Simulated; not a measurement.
# In2O3 (R-3c): V_O-V_In, q = −1

How does the lattice of In2O3 (R-3c) respond to V_O-V_In at charge −1, and which states lie at the filling edge? The model is a cell of 80 host atoms with 1 O and 1 In taken out.

Main program and level: unnamed code; plane-wave PAW DFT, r2SCAN; relaxation and single points of a defect supercell at fixed charge in a uniform background.

### Step 1. Set-up

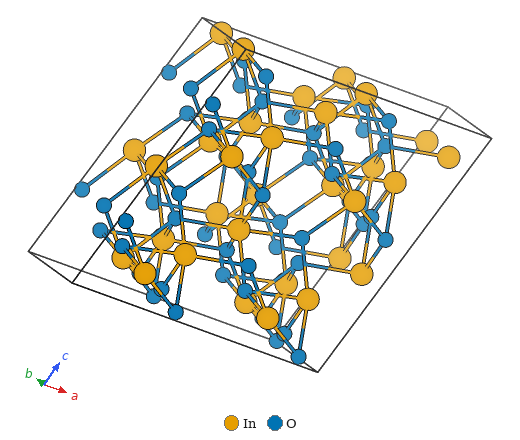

The starting structure, seen from a free direction (indium orange, oxygen blue). Some periodic images of atoms are drawn too.

The cell holds 78 atoms: 31 In and 47 O. Cell: a = 11.607 Å, b = 11.607 Å, c = 11.607 Å, α = 56.7°, β = 56.7°, γ = 56.7°. It derives from In2O3 (space group R-3c). Nearest the centre at fractional (0.601, 0.277, 0.703): O18 at 2.40 Å, O50 at 2.50 Å, In11 at 2.59 Å, O54 at 2.61 Å, O55 at 2.61 Å, In72 at 2.77 Å, In12 at 3.07 Å, O6 at 3.10 Å. The cell carries charge −1.

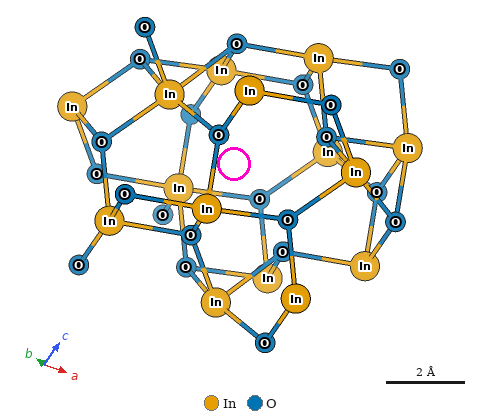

The atoms within 5 Å of the centre. A ring marks the centre wherever it is empty.

Structure file:

```xyz
78
Lattice="5.5087 3.1804 9.7090 -5.5087 3.1804 9.7090 0.0000 -6.3609 9.7090" Properties=species:S:1:pos:R:3 pbc="T T T"
In    0.0000    0.0000    9.3634
In    0.0000    0.0000   12.4819
In    0.0000    0.0000    5.2001
In    0.0000    0.0000    2.0816
O    -1.9374   -0.1753    6.0681
O     0.8169    1.7655    6.0681
O     1.1205   -1.5902    6.0681
O     1.9374    0.1753    8.4954
O    -1.1205    1.5902    8.4954
O    -0.8169   -1.7655    8.4954
In    0.0000   -3.1804   14.2179
In    0.0000   -3.1804   17.3364
In    0.0000   -3.1804   10.0546
In    0.0000   -3.1804    6.9361
O    -1.9374   -3.3557   10.9226
O     0.8169   -1.4149   10.9226
O     1.1205   -4.7707   10.9226
O     1.9374   -3.0052   13.3499
O    -1.1205   -1.5902   13.3499
O    -0.8169   -4.9460   13.3499
In   -2.7543    1.5902   14.2179
In   -2.7543    1.5902   17.3364
In   -2.7543    1.5902   10.0546
In   -2.7543    1.5902    6.9361
O    -4.6918    1.4149   10.9226
O    -1.9374    3.3557   10.9226
O    -1.6338    0.0000   10.9226
O    -0.8169    1.7655   13.3499
O    -3.8749    3.1804   13.3499
O    -3.5713   -0.1753   13.3499
In   -2.7543   -1.5902   19.0724
In   -2.7543   -1.5902   22.1909
In   -2.7543   -1.5902   14.9091
In   -2.7543   -1.5902   11.7906
O    -4.6918   -1.7655   15.7771
O    -1.9374    0.1753   15.7771
O    -1.6338   -3.1804   15.7771
O    -0.8169   -1.4149   18.2044
O    -3.8749    0.0000   18.2044
O    -3.5713   -3.3557   18.2044
In    2.7543    1.5902   14.2179
In    2.7543    1.5902   17.3364
In    2.7543    1.5902   10.0546
In    2.7543    1.5902    6.9361
O     0.8169    1.4149   10.9226
O     3.5713    3.3557   10.9226
O     3.8749    0.0000   10.9226
O     4.6918    1.7655   13.3499
O     1.6338    3.1804   13.3499
O     1.9374   -0.1753   13.3499
In    2.7543   -1.5902   19.0724
In    2.7543   -1.5902   22.1909
In    2.7543   -1.5902   11.7906
O     3.5713    0.1753   15.7771
O     3.8749   -3.1804   15.7771
O     4.6918   -1.4149   18.2044
O     1.6338    0.0000   18.2044
O     1.9374   -3.3557   18.2044
In    0.0000    3.1804   19.0724
In    0.0000    3.1804   22.1909
In    0.0000    3.1804   14.9091
In    0.0000    3.1804   11.7906
O    -1.9374    3.0052   15.7771
O     0.8169    4.9460   15.7771
O     1.1205    1.5902   15.7771
O     1.9374    3.3557   18.2044
O    -1.1205    4.7707   18.2044
O    -0.8169    1.4149   18.2044
In    0.0000    0.0000   23.9269
In    0.0000    0.0000   27.0454
In    0.0000    0.0000   19.7636
In    0.0000    0.0000   16.6451
O    -1.9374   -0.1753   20.6316
O     0.8169    1.7655   20.6316
O     1.1205   -1.5902   20.6316
O     1.9374    0.1753   23.0589
O    -1.1205    1.5902   23.0589
O    -0.8169   -1.7655   23.0589
```

Known beforehand: the electronic dielectric constant, (5.22, 5.22, 4.98), and the static one, (12.14, 12.14, 15.15), computed on the host (DFPT, PBEsol, on the r2SCAN cell), and a cell off the functional's own equilibrium shifts the ionic part.

The cell's shortest repeat is 11.0 Å.

The run is spin-polarised, with the moment locked to 2 μB.

### Step 2. Relaxation, r2SCAN

Each atom starts 0.05 Å or so off its site in a random direction. Forces are taken at one point at (¼, ¼, ¼). The cell holds 1 electron more than the neutral one, with a uniform background that keeps it neutral on the whole. The moment is locked at 2 μB to get this spin state; other moments, where tried, are runs of their own.

qm1_M2.relax/input.yaml

```yaml
crystal:
  lattice:
    - [2.75434774, 1.59022343, 4.85449674]
    - [-2.75434774, 1.59022343, 4.85449674]
    - [0.0, -3.1804468, 4.85449676]
  atoms:
    - { symbol: In, position: [0.64293421, 0.64293421, 0.64293421] }
    - { symbol: In, position: [0.85706579, 0.85706579, 0.85706579] }
    - { symbol: In, position: [0.35706579, 0.35706579, 0.35706579] }
    - { symbol: In, position: [0.14293421, 0.14293421, 0.14293421] }
    - { symbol: O, position: [0.04658888, 0.75, 0.45341112] }
    - { symbol: O, position: [0.75, 0.45341112, 0.04658888] }
    - { symbol: O, position: [0.45341112, 0.04658888, 0.75] }
    - { symbol: O, position: [0.95341112, 0.25, 0.54658888] }
    - { symbol: O, position: [0.54658888, 0.95341112, 0.25] }
    - { symbol: O, position: [0.25, 0.54658888, 0.95341112] }
  supercell: [2, 2, 2]
  defects: [{ vacancy: 54 }, { vacancy: 52 }]
total_charge: -1
basis:
  ecutwfc: 500
  xc_grid: 2
hamiltonian:
  xc: r2scan
  pseudopotentials: { kind: paw, paw: { folder: soft_1 } }
kpoints:
  mp_grid: { grid: [1, 1, 1], shift: [0.25, 0.25, 0.25] }
magnetization:
  spin_polarized: true
  initial_magnetization: 2
  spin_locking: { lock_magnetization: hard }
scf:
  occupations: { method: fixed }
  max_iter: 100
output:
  forces: true
  charged_corrections:
    epsilon: [5.22, 5.22, 4.98]
    static_epsilon: [12.14, 12.14, 15.15]
    defect_position: [0.600914, 0.276766, 0.702619]
relax:
  f_tol: 0.02
  max_steps: 80
  random_displacement: { amplitude: 0.05, seed: 1981 }
checkpoint:
  write: "../qm1_M2.relax.run"
  compress: false
  write_wavefunctions: true
  write_every: 100000
```

On the command line:

```
> dft run input.yaml --threads 9 --pin off --max-ram 37683MiB --backend cuda --events-out ev --progress --plain --runs-dir out
```

Numbers of over 12 decimals in the logs are rounded to 6 here.

Log:

```text
[... repeated set-up lines and file paths are left out, and long positions are rounded to six places ...]
Warning: This run holds its total moment fixed (magnetization.spin_locking.lock_magnetization: hard) and mixes its density by anderson or broyden (scf.mixing.algorithm, typed or taken by auto). [...]
Engine: dft, x86_64-unknown-linux-gnu
Pseudopotentials: kind: paw
Pseudopotential: In, paw, valence charge 13, recommended cutoff 500 eV (meta_gga), soft_1/In.paw
Pseudopotential: O, paw, valence charge 6, recommended cutoff 500 eV (meta_gga), soft_1/O.paw
Functional definition: r2SCAN
  parameter k0 = 0.174
  parameter k1 = 0.065
  parameter a1 = 4.9479
  exchange = r2scan_x(k0 = k0, k1 = k1, a1 = a1)
  correlation = r2scan_c
device memory: the entry about to start is reckoned to put 8.7 GiB on a device that reports 70.0 GiB free
GPU FFT provider: cuFFT
GPU libraries: cuBLAS 13.8.2, cuFFT 12.4.0, cuSOLVER 12.3.4
Crystal: 78 atoms, lattice volume = 1020.616 Å³
Basis set: ecut = 500 eV, 25859 PW (Γ), exchange–correlation on 180×180×180 points (8 copies of the dense FFT grid, shifted against one another)
Bands: 422, of which v1, the nominal top of the filled ones, is band 343 counted from 1 (342 counted from 0)
Symmetry: 1 space group operations
k-points: 1
Non-local potential: In, projectors of the file, l = 0: 2, l = 1: 2, l = 2: 2, l = 3: 1
Non-local potential: O, projectors of the file, l = 0: 2, l = 1: 2, l = 2: 1
PAW form: soft (Blöchl's): semilocal exchange-correlation on the pseudo side does not see the compensation charge
PAW frozen core: In, regenerated for the run's functional (the file was generated under x = pbe(κ = 0.804, μ = 0.219515), c = pbe(β = 0.066725))
PAW frozen core: O, regenerated for the run's functional (the file was generated under x = pbe(κ = 0.804, μ = 0.219515), c = pbe(β = 0.066725))
PAW one-centre angular grid: In, 590 points (default); XC on 160 Gauss nodes
PAW one-centre angular grid: O, 302 points (default); XC on 160 Gauss nodes
Initial density: superposition of atomic densities (chi_scale 0.1, normalization cell, long waves kept (reshape's long-wave potential 0.30 eV rms))
Starting moments: Σ|m| = 2 μB on 78 of 78 sites
Initial wavefunctions: pseudopotential atomic-orbital guess
GPU buffer pool allocated for 729000 grid points (all kernels)
GPU transforms: local potential and band sums: pruned to the plane-wave sphere, on 90×90×90
Functional: x = r2scan, c = r2scan; τ floored in thin density (d = 2e-4 eV/Å³)
SCF iter   1: F=—  HF=-200696.782004 eV  |F-HF|=—  |Δ(HF+E_count)|=         —  Δρ=3.76e-2 (↑3.41e-2 ↓3.76e-2)  dr2=3.75e1  dr2_τ=8.98e-1  dr2_m=3.89e-1  M=2.000 μB ∫|m|=2.008 μB  β_m=1.20  ethr=3.10e-3  ⟨swp⟩=5.0  Hψ=2446  notcnv=0  defer=152
preconditioner: auto → Resta (q_TF=auto, 2.553 Å⁻¹)  ε∞=4.0  [insulator: Δε(μ)=0.079 eV  Ē_g=17.566 eV  n_scr=294 (ndim 8)  ℏωp=30.4 eV  f_vac=0.010  ε∞_Penn≈4.0]
spin=Collinear: Resta preconditioning applied to the charge; magnetization (m = ρ↑ − ρ↓) channel mixes plain (no charge-response kernel on spin).
SCF iter   2: F=—  HF=-200694.648911 eV  |F-HF|=—  |Δ(HF+E_count)|=    2.13e0  Δρ=2.49e-2 (↑2.49e-2 ↓2.47e-2)  dr2=1.76e1  dr2_τ=1.16e-1  dr2_m=6.20e-3  M=2.000 μB ∫|m|=2.093 μB  β_m=1.20  ethr=3.10e-3  ⟨swp⟩=2.0  Hψ=1522  notcnv=0  defer=153  κ⁻¹=1.0e0(r=1)
SCF iter   3: F=—  HF=-200693.375884 eV  |F-HF|=—  |Δ(HF+E_count)|=    1.27e0  Δρ=1.62e-2 (↑1.02e-2 ↓1.62e-2)  dr2=5.04e0  dr2_τ=7.81e-2  dr2_m=3.54e-1  M=2.000 μB ∫|m|=2.247 μB  β_m=1.20  ethr=2.57e-3  ⟨swp⟩=3.5  Hψ=1390  notcnv=0  defer=153  κ⁻¹=1.3e-1(r=2)
SCF iter   4: F=—  HF=-200693.161945 eV  |F-HF|=—  |Δ(HF+E_count)|=   2.14e-1  Δρ=9.21e-3 (↑7.62e-3 ↓9.21e-3)  dr2=2.21e0  dr2_τ=2.88e-2  dr2_m=5.27e-2  M=2.000 μB ∫|m|=2.196 μB  β_m=1.20  ethr=7.35e-4  ⟨swp⟩=2.0  Hψ=1523  notcnv=0  defer=154  κ⁻¹=9.1e-2(r=3)
SCF iter   5: F=—  HF=-200693.096358 eV  |F-HF|=—  |Δ(HF+E_count)|=   6.56e-2  Δρ=1.12e-2 (↑4.39e-3 ↓1.12e-2)  dr2=1.68e0  dr2_τ=4.76e-2  dr2_m=3.12e-1  M=2.000 μB ∫|m|=2.223 μB  β_m=1.20  ethr=3.22e-4  ⟨swp⟩=2.0  Hψ=1300  notcnv=0  defer=154  κ⁻¹=6.9e-2(r=4)
SCF iter   6: F=—  HF=-200693.162417 eV  |F-HF|=—  |Δ(HF+E_count)|=   6.61e-2  Δρ=8.62e-3 (↑2.92e-3 ↓8.62e-3)  dr2=1.20e0  dr2_τ=1.99e-2  dr2_m=1.47e-1  M=2.000 μB ∫|m|=2.213 μB  β_m=1.20  ethr=2.44e-4  ⟨swp⟩=2.0  Hψ=1409  notcnv=0  defer=154  κ⁻¹=5.4e-3(r=5)
SCF iter   7: F=—  HF=-200693.143370 eV  |F-HF|=—  |Δ(HF+E_count)|=   1.90e-2  Δρ=5.92e-3 (↑2.55e-3 ↓5.92e-3)  dr2=5.07e-1  dr2_τ=1.27e-2  dr2_m=8.10e-2  M=2.000 μB ∫|m|=2.188 μB  β_m=1.20  ethr=1.76e-4  ⟨swp⟩=2.0  Hψ=1112  notcnv=0  defer=153  κ⁻¹=4.5e-3(r=6)
SCF iter   8: F=—  HF=-200693.195364 eV  |F-HF|=—  |Δ(HF+E_count)|=   5.20e-2  Δρ=7.95e-3 (↑1.70e-3 ↓7.95e-3)  dr2=9.16e-1  dr2_τ=1.64e-2  dr2_m=1.42e-1  M=2.000 μB ∫|m|=2.214 μB  β_m=1.20  ethr=7.39e-5  ⟨swp⟩=2.0  Hψ=1297  notcnv=0  defer=154  κ⁻¹=2.3e-3(r=7)
SCF iter   9: F=—  HF=-200693.189737 eV  |F-HF|=—  |Δ(HF+E_count)|=   5.63e-3  Δρ=4.52e-3 (↑1.15e-3 ↓4.52e-3)  dr2=3.00e-1  dr2_τ=5.34e-3  dr2_m=4.50e-2  M=2.000 μB ∫|m|=2.197 μB  β_m=1.20  ethr=7.39e-5  ⟨swp⟩=2.0  Hψ=1407  notcnv=0  defer=154  κ⁻¹=1.6e-3(r=8)
SCF iter  10: F=—  HF=-200693.199849 eV  |F-HF|=—  |Δ(HF+E_count)|=   1.01e-2  Δρ=2.31e-3 (↑5.55e-4 ↓2.31e-3)  dr2=8.21e-2  dr2_τ=1.28e-3  dr2_m=1.18e-2  M=2.000 μB ∫|m|=2.186 μB  β_m=1.20  ethr=4.38e-5  ⟨swp⟩=2.0  Hψ=1116  notcnv=0  defer=154  κ⁻¹=4.3e-4(r=8)
SCF iter  11: F=—  HF=-200693.202400 eV  |F-HF|=—  |Δ(HF+E_count)|=   2.55e-3  Δρ=1.06e-3 (↑3.42e-4 ↓1.06e-3)  dr2=1.85e-2  dr2_τ=2.25e-4  dr2_m=2.22e-3  M=2.000 μB ∫|m|=2.184 μB  β_m=1.20  ethr=1.20e-5  ⟨swp⟩=2.0  Hψ=1013  notcnv=0  defer=154  κ⁻¹=2.2e-4(r=8)
SCF iter  12: F=—  HF=-200693.204723 eV  |F-HF|=—  |Δ(HF+E_count)|=   2.32e-3  Δρ=8.06e-4 (↑2.53e-4 ↓8.06e-4)  dr2=9.40e-3  dr2_τ=1.42e-4  dr2_m=1.28e-3  M=2.000 μB ∫|m|=2.185 μB  β_m=1.20  ethr=2.70e-6  ⟨swp⟩=2.0  Hψ=1299  notcnv=0  defer=154  κ⁻¹=6.9e-5(r=8)
SCF iter  13: F=—  HF=-200693.201835 eV  |F-HF|=—  |Δ(HF+E_count)|=   2.89e-3  Δρ=1.57e-4 (↑1.48e-4 ↓1.57e-4)  dr2=5.45e-4  dr2_τ=6.99e-6  dr2_m=2.43e-5  M=2.000 μB ∫|m|=2.184 μB  β_m=1.20  ethr=1.37e-6  ⟨swp⟩=2.0  Hψ=1367  notcnv=0  defer=151  κ⁻¹=5.5e-5(r=8)
SCF iter  14: F=—  HF=-200693.201985 eV  |F-HF|=—  |Δ(HF+E_count)|=   1.50e-4  Δρ=7.95e-5 (↑5.89e-5 ↓7.95e-5)  dr2=1.36e-4  dr2_τ=2.18e-6  dr2_m=1.20e-5  M=2.000 μB ∫|m|=2.184 μB  β_m=1.20  ethr=7.94e-8  ⟨swp⟩=2.0  Hψ=1299  notcnv=0  defer=153  κ⁻¹=2.1e-5(r=8)
[...]
SCF iter  10: F=—  HF=-200695.967077 eV  |F-HF|=—  |Δ(HF+E_count)|=   2.29e-3  Δρ=4.58e-5 (↑3.23e-5 ↓4.58e-5)  dr2=3.08e-5  dr2_τ=5.64e-7  dr2_m=2.00e-6  M=2.000 μB ∫|m|=2.141 μB  β_m=1.20  ethr=1.69e-8  ⟨swp⟩=2.0  Hψ=1340  notcnv=0  defer=147  κ⁻¹=2.7e-6(r=8)
SCF iter  11: F=—  HF=-200695.970143 eV  |F-HF|=—  |Δ(HF+E_count)|=   3.07e-3  Δρ=3.77e-5 (↑2.17e-5 ↓3.77e-5)  dr2=2.06e-5  dr2_τ=3.22e-7  dr2_m=1.83e-6  M=2.000 μB ∫|m|=2.141 μB  β_m=1.20  ethr=4.49e-9  ⟨swp⟩=2.0  Hψ=1486  notcnv=0  defer=147  κ⁻¹=2.4e-6(r=8)
SCF iter  12: F=—  HF=-200695.970157 eV  |F-HF|=—  |Δ(HF+E_count)|=   1.32e-5  Δρ=1.07e-5 (↑5.95e-6 ↓1.07e-5)  dr2=2.11e-6  dr2_τ=2.96e-8  dr2_m=2.43e-7  M=2.000 μB ∫|m|=2.141 μB  β_m=1.20  ethr=3.00e-9  ⟨swp⟩=2.0  Hψ=1339  notcnv=0  defer=147  κ⁻¹=5.7e-7(r=8)
SCF iter  13: F=—  HF=-200695.970157 eV  |F-HF|=—  |Δ(HF+E_count)|=   1.67e-7  Δρ=8.00e-6 (↑3.31e-6 ↓8.00e-6)  dr2=1.12e-6  dr2_τ=1.35e-8  dr2_m=1.12e-7  M=2.000 μB ∫|m|=2.141 μB  β_m=1.20  ethr=3.08e-10  ⟨swp⟩=2.0  Hψ=1340  notcnv=0  defer=147  κ⁻¹=2.0e-6(r=8)
SCF iter  14: F=—  HF=-200695.970157 eV  |F-HF|=—  |Δ(HF+E_count)|=   1.47e-7  Δρ=3.52e-6 (↑2.20e-6 ↓3.52e-6)  dr2=2.31e-7  dr2_τ=2.48e-9  dr2_m=1.21e-8  M=2.000 μB ∫|m|=2.141 μB  β_m=1.20  ethr=1.63e-10  ⟨swp⟩=2.0  Hψ=1339  notcnv=0  defer=147  κ⁻¹=8.6e-7(r=8)
SCF iter  15: F=-200695.970157 eV  HF=-200695.970157 eV  |F-HF|=1.92e-8  |Δ(HF+E_count)|=   1.65e-7  Δρ=1.37e-6 (↑1.11e-6 ↓1.37e-6)  dr2=4.66e-8  dr2_τ=6.41e-10  dr2_m=1.37e-9  M=2.000 μB ∫|m|=2.141 μB  ethr=1.46e-11  ⟨swp⟩=3.5  Hψ=2181  notcnv=0
SCF 11 converged in 15 iterations: F = -200695.970157 eV  dr2 = 4.66e-8
relax step  11: F+E_penalty+E_count = -200695.97015720 eV  Δ(F+E_penalty+E_count) = -2.537e-3 eV  max|allowed force component| = 1.866e-2 eV/Å  Δτ_max = 0.0148 Å  (15 SCF iters, accepted)
NSCF: frozen V_eff on 1 k-points
the band table was solved once a step of the walk had ended and its energy, with any forces and stress, was formed, with the checks that follow a solve (4079 applications of the Hamiltonian). They found nothing against the state; [...]
iter 1 solved again at ethr=6.91e-12 eV; its pass at ethr=3.10e-3 eV (dr2=4.74e-8 eV) is discarded
SCF iter   1: F=—  HF=-200695.970157 eV  |F-HF|=—  |Δ(HF+E_count)|=         —  Δρ=1.37e-6 (↑1.11e-6 ↓1.37e-6)  dr2=4.66e-8  dr2_τ=6.41e-10  dr2_m=1.38e-9  M=2.000 μB ∫|m|=2.141 μB  β_m=1.20  ethr=6.91e-12  ⟨swp⟩=2.0  Hψ=3032  notcnv=0
SCF iter   2: F=-200695.970157 eV  HF=-200695.970157 eV  |F-HF|=1.95e-8  |Δ(HF+E_count)|=   9.17e-9  Δρ=9.04e-7 (↑8.89e-7 ↓9.04e-7)  dr2=2.64e-8  dr2_τ=2.80e-10  dr2_m=4.65e-11  M=2.000 μB ∫|m|=2.141 μB  ethr=6.79e-12  ⟨swp⟩=3.0  Hψ=1769  notcnv=0
SCF 12 converged in 2 iterations: F = -200695.970157 eV  dr2 = 2.64e-8
NSCF: frozen V_eff on 1 k-points
the band table was solved once a step of the walk had ended and its energy, with any forces and stress, was formed, with the checks that follow a solve (3176 applications of the Hamiltonian). They found nothing against the state; [...]
SCF converged after 2 iterations
Stability not checked: this state was not tested for a lower state beside it, because the mixer in use, unlike msr1, does not test its closes by its own steps (another_mixer; see scf.mixing.algorithm and scf.lower_state_search)
Magnetization: 2.0000 μB (344.0000 up, 342.0000 down)
Absolute magnetization: 2.1294 μB (∫|ρ↑−ρ↓|, with the PAW one-centre terms)
Spin contamination: 0.0089 ħ² per cell (⟨S²⟩ above its minimum at these occupations)
Per-site moments (μB) at R_I (Å): [(0.00310801, 0.871486), (0.00210936, 0.845636), (0.00428752, 0.876201), [... 75 left out ...]
Free energy (F): -200695.970157 eV
Harris-Foulkes:  -200695.970157 eV  (|F-HF|=1.95e-8)
Internal energy: -200695.970157 eV  (E = F + TS)
E sigma→0 (E₀):  -200695.970157 eV
Fermi energy:    9.394583 (↑ 10.079784, ↓ 8.410389) eV
--- Per-component energies (eV) ---
  E_band       = -502.766513
  E_kinetic    = 14826.328265
  E_local      = -46797.313447  (includes V_loc(G=0)·N_el)
  E_nonlocal   = 12681.045807
  E_hartree    = 18595.575839
  E_xc         = -7373.044583
  E_vxc        = -7670.321183  (∫ρ·V_xc dr)
  E_paw        = -139205.514258  (= ΣΔE_a)
  E_vpaw       = -11229.273244  (= ΣTr[D̂ρ^β])
  E_aug_tail   = 0.009214  (compensation charges beyond the density's cutoff)
  E_vtau       = 495.610437  (kinetic-family band-sum trace: ∫τ·v_τ [+ j·A + Jᵃ·Aᵃ] dr)
  E_ewald      = -53451.487798
  E_core_change = 28.430804  (= ΣΔE_core)
  E_smearing   = -0.000000  (= −TS)
  E_closure    = -0.000000  (closes the sum)
  E_deformation_potential = -17.177666  (in the stress; not in F)
  Σ components = -200695.970157   (vs F -200695.970157, Δ=0.00e0)
--- Forces (eV/Å), atoms counted from 1 ---
  atom   1  In     0.00590640     0.00310120    -0.00104000
  atom   2  In     0.00075675     0.00611419    -0.00362027
  [... 3 atoms left out ...]
  atom   6  O     -0.00075938    -0.00596887    -0.00286428
  [... 4 atoms left out ...]
  atom  11  In     0.00116809    -0.00200422     0.00663555
  atom  12  In     0.00095843     0.00099310    -0.00063342
  [... 5 atoms left out ...]
  atom  18  O     -0.00230746    -0.00192299    -0.00340705
  [... 31 atoms left out ...]
  atom  50  O     -0.00382618    -0.00223150     0.00064523
  [... 3 atoms left out ...]
  atom  54  O      0.00379545    -0.00270361     0.01099345
  atom  55  O      0.01231040     0.00878763     0.01354470
  [... 1 atom left out ...]
  atom  57  O      0.00108189     0.00056684    -0.00257550
  [... 14 atoms left out ...]
  atom  72  In    -0.00207623     0.00474247     0.00102898
  [... 4 atoms left out ...]
  atom  77  O      0.00444424     0.00742478    -0.00808222
  [... 1 atom left out ...]
  max |Σ_I F_I| component: 8.36e-4 eV/Å
--- Charged-cell corrections in eV (Makov–Payne, q = -1.000 e, ε = [12.140, 12.140, 15.150]) ---
  F (periodic)     = -200695.970157  (uncorrected; the corrections below are reported, never added to it)
  E_corr1          = +0.158000  (monopole, q²α_M/2ε̄L, of the cell on which ε is isotropic)
  F Makov-Payne    = -200695.812158  (F + E_corr1; no measured alignment; for a localised charge, not one spread in a band: unchecked)
  no potential alignment in this run, which stands beside a crystal: run the host's input off dft write-host-input, and read the two finished runs by dft place-levels (neither reads a slab, a wire or a sheet, whose cell leaves a vacuum)
--- Band table (eV) ---
  k-point 0 ↑: bands = ["-10.5339", "-10.3459", "-10.2087", "-10.1717", [... 414 left out ...] "19.2264", "19.2654", "19.4215", "19.4616"]
  k-point 0 ↓: bands = ["-10.4346", "-10.1902", "-10.1572", "-10.0602", [... 414 left out ...] "19.2624", "19.3023", "19.4574", "19.4965"]
--- Relaxed structure (11 steps of the walk, 10 accepted, 0 SCFs on fresh bases) ---
  F+E_penalty+E_count = -200695.97015720 eV   max|allowed force component| = 1.866e-2 eV/Å
  atoms:
    - { symbol: In, position: [0.321694, 0.318482, 0.327541] }
    - { symbol: In, position: [0.426885, 0.430819, 0.426452] }
    [... 3 atoms left out ...]
    - { symbol: O, position: [0.378095, 0.230138, 0.016082] }
    [... 4 atoms left out ...]
    - { symbol: In, position: [0.317368, 0.310795, 0.826139] }
    - { symbol: In, position: [0.423275, 0.429629, 0.943136] }
    [... 5 atoms left out ...]
    - { symbol: O, position: [0.461967, 0.121514, 0.782182] }
    [... 31 atoms left out ...]
    - { symbol: O, position: [0.617465, 0.282547, 0.470174] }
    [... 3 atoms left out ...]
    - { symbol: O, position: [0.892944, 0.229006, 0.506753] }
    - { symbol: O, position: [0.736866, 0.010942, 0.884209] }
    [... 1 atom left out ...]
    - { symbol: O, position: [0.770280, 0.474963, 0.625814] }
    [... 14 atoms left out ...]
    - { symbol: In, position: [0.577001, 0.584066, 0.562505] }
    [... 4 atoms left out ...]
    - { symbol: O, position: [0.780090, 0.958803, 0.620698] }
    [... 1 atom left out ...]
```

Elapsed: 29 s, on 1 × NVIDIA H100 80GB HBM3 with 9 threads of AMD EPYC 7R13 (Zen 3), shared host; peak memory 2.9 GiB; 64 s of CPU time.

[end of part 1 of 2]

[Logs are printed without paths, hosts, clocks, repeated set-up lines and the standing remarks that a program may print on its own settings, such as how far it seeks lower states.]

[Hosts, paths, dates, database ids (printed as entryN), source tags and the programs' standing remarks are cut or masked in the printed files.]

[A defect's name tells the site on which it was built; relaxed atoms can leave that site.]

[For some hosts the program warned that the k-mesh of the response run may be too coarse for force constants and the static dielectric constant; such warnings are not shown here.]
